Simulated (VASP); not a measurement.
# Atomic motion in the optical modes of graphite

Graphite (C), hexagonal, space group P6₃/mmc (No. 194); a = 2.447 Å and c = 6.614 Å. Drawn are two of the zone-centre modes. The arrows give direction and relative size of each atom's displacement. Modes computed with LDA in VASP (14 × 14 × 6 k-points), at the computed lattice constants.

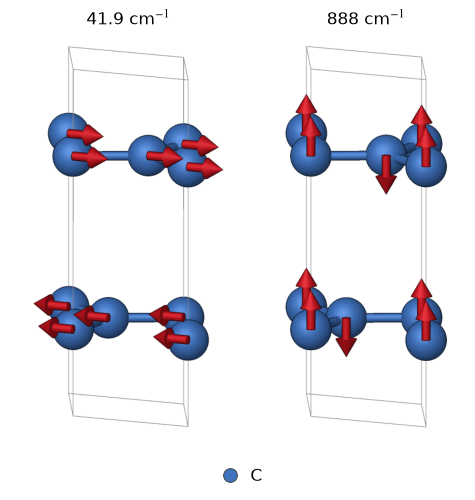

- The mode at 41.9 cm⁻¹ is twofold, so the motion can also point elsewhere. It absorbs no infrared light.
- The mode at 888 cm⁻¹.

Measured cost: 4 min on 8 MPI ranks of AMD EPYC 7R43 (Zen 3), shared host (VASP, DFPT phonons and dielectric response, LDA, C, 4 atoms, k-mesh 14×14×6, cutoff 520 eV).
